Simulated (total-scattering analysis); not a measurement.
# S(Q) of amorphous ZnSe

The sample is amorphous ZnSe at 300 K, 600 atoms in a periodic box. The method: classical molecular dynamics, Stillinger-Weber II-VI potential (Zhou et al., Phys. Rev. B 88, 085309 (2013)). The density is 4.91 g/cm³. All curves are averages over 8.4 ps. How it was made: 600 atoms placed at random at 5.1 g/cm³, melted at 2600 K for 8 ps, cooled at 50 K/ps. So fast a quench leaves no time for crystals.

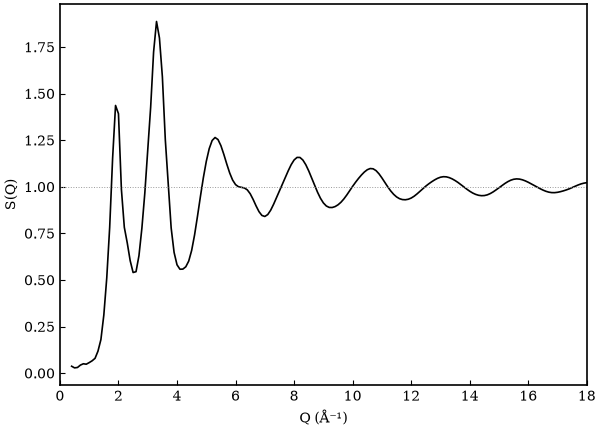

The highest peak, about 1.9, stands at 3.30 Å⁻¹. The neutron curve nearly falls on the X-ray one that is drawn, because the pairs have nearly the same weights for both. A smaller peak comes before it, at 1.9 Å⁻¹. Further peaks follow at 5.3 and 8.1 Å⁻¹, lower and lower as S(Q) settles to 1. Beyond 6 Å⁻¹ the maxima of the curve follow one another every 2.53 Å⁻¹ or so. Such a ripple comes from one sharp distance of about 2π/2.53 = 2.5 Å: the nearest Zn–Se pairs, 2.49 Å apart.

Values given without a source come from calculations.

Cost of the run (LAMMPS, dynamics of 91766 steps in all, ZnSe, 600 atoms): 2 min of wall time on 1 thread of AMD EPYC 7R43 (Zen 3), shared host.
